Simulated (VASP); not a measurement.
# How the atoms sit in BaZn₂As₂

BaZn₂As₂ in the tetragonal space group I4/mmm; a = 4.085 Å and c = 13.347 Å. The picture shows the structure after relaxing cell and atoms with PBEsol in VASP.

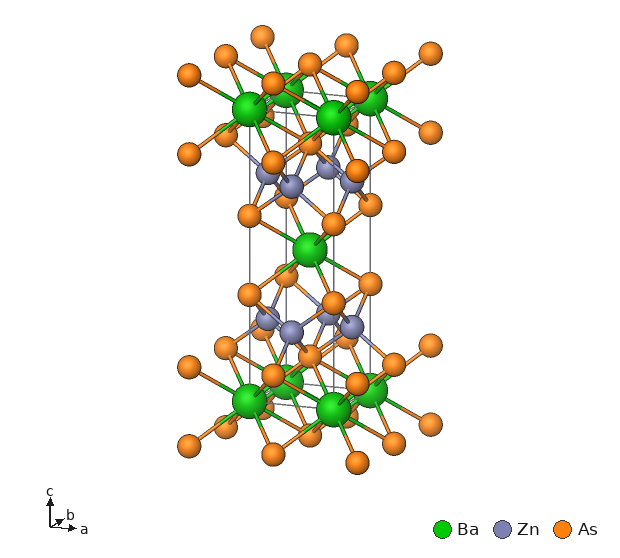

The frame is the conventional cell. Atoms beyond the cell are drawn where they complete the neighbours of those inside.

Around each Ba lie eight As, at the corners of a cube, 3.41 Å away. Around each Zn lie four As, at the corners of a tetrahedron, 2.55 Å away. The BaAs₈ cubes share faces and edges with one another. The ZnAs₄ tetrahedra share edges and corners with one another. Each As is bound to four Ba and four Zn. The bonds link all atoms into one three-dimensional net.

The conventional cell holds 2 formula units in 222.8 Å³, which makes a density of 6.23 g/cm³.

Cost of the run (VASP, cell relaxation, PBEsol, BaZn2As2, 5 atoms, k-mesh 10×10×10, cutoff 280 eV): 3 min of wall time on 8 MPI ranks of Intel Xeon Platinum 8488C (Sapphire Rapids), shared host.
